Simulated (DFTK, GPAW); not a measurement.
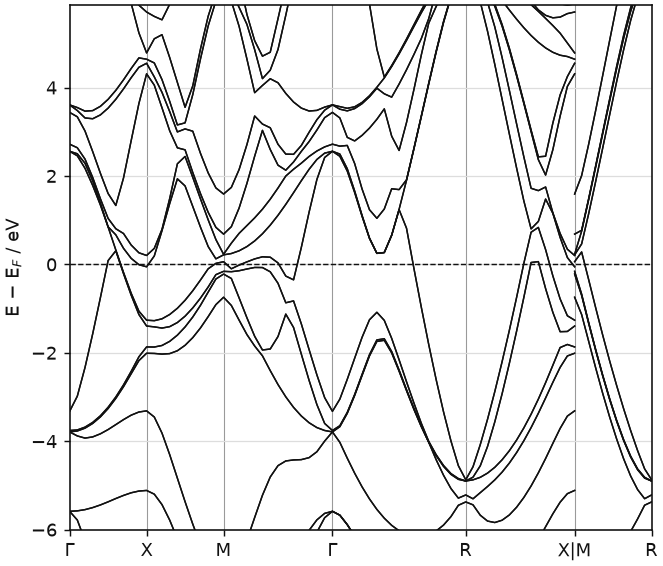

Band structure. Energies are counted from the Fermi level.

Question: Which of these calculations gave it?
A. GaGe$_{3}$, space group Pm-3m (No. 221), 4 atoms in the cell (cubic a = 4.278 Å); PBEsol+SOC
B. AlB2-type FeB$_{2}$, space group P6/mmm (No. 191), 3 atoms in the cell (a = 3.045 Å, c = 3.035 Å (hexagonal axes)); PBEsol+U
C. tetragonally strained zincblende BN, space group I-4m2 (No. 119), 2 atoms in the primitive cell, −2 % strain (a = 2.564 Å, c = 3.553 Å (tetragonal axes)); PBE

Answer: A. A metal: bands cross the Fermi level along this path. At Γ the nearest levels lie 3.33 eV below and 2.56 eV above the Fermi level. A simple cubic lattice: the path Γ–X–M–Γ–R–X|M–R runs through the special points of its Brillouin zone.

GPAW; PBEsol, PAW data sets generated in the run's folder for this functional, spin-orbit coupling, no magnetisation, 6×6×6 k mesh, 600 eV cutoff, Fermi-Dirac smearing of 0.05 eV.

Spin-orbit coupling was added after a scalar SCF, so levels and gaps hold it while energy, forces, pressure and moments don't. This program's spin-orbit splittings come out too wide for heavy elements. The k mesh is thin for a metal, so its Fermi level is uncertain. The cell is at −4 GPa in this functional. The cell comes from a database of computed structures, and whether it is the stable form of this composition wasn't checked. Bands are joined in order of energy, so crossings between the computed points show as kinks or gaps.

Wall-clock times: PBEsol band structure in GPAW (4 atoms), 46 s on one thread of Arm Neoverse V2; PBEsol+U band structure in GPAW (3 atoms), 68 s on one thread of Arm Neoverse V2. The hosts were shared, so the times are rough.
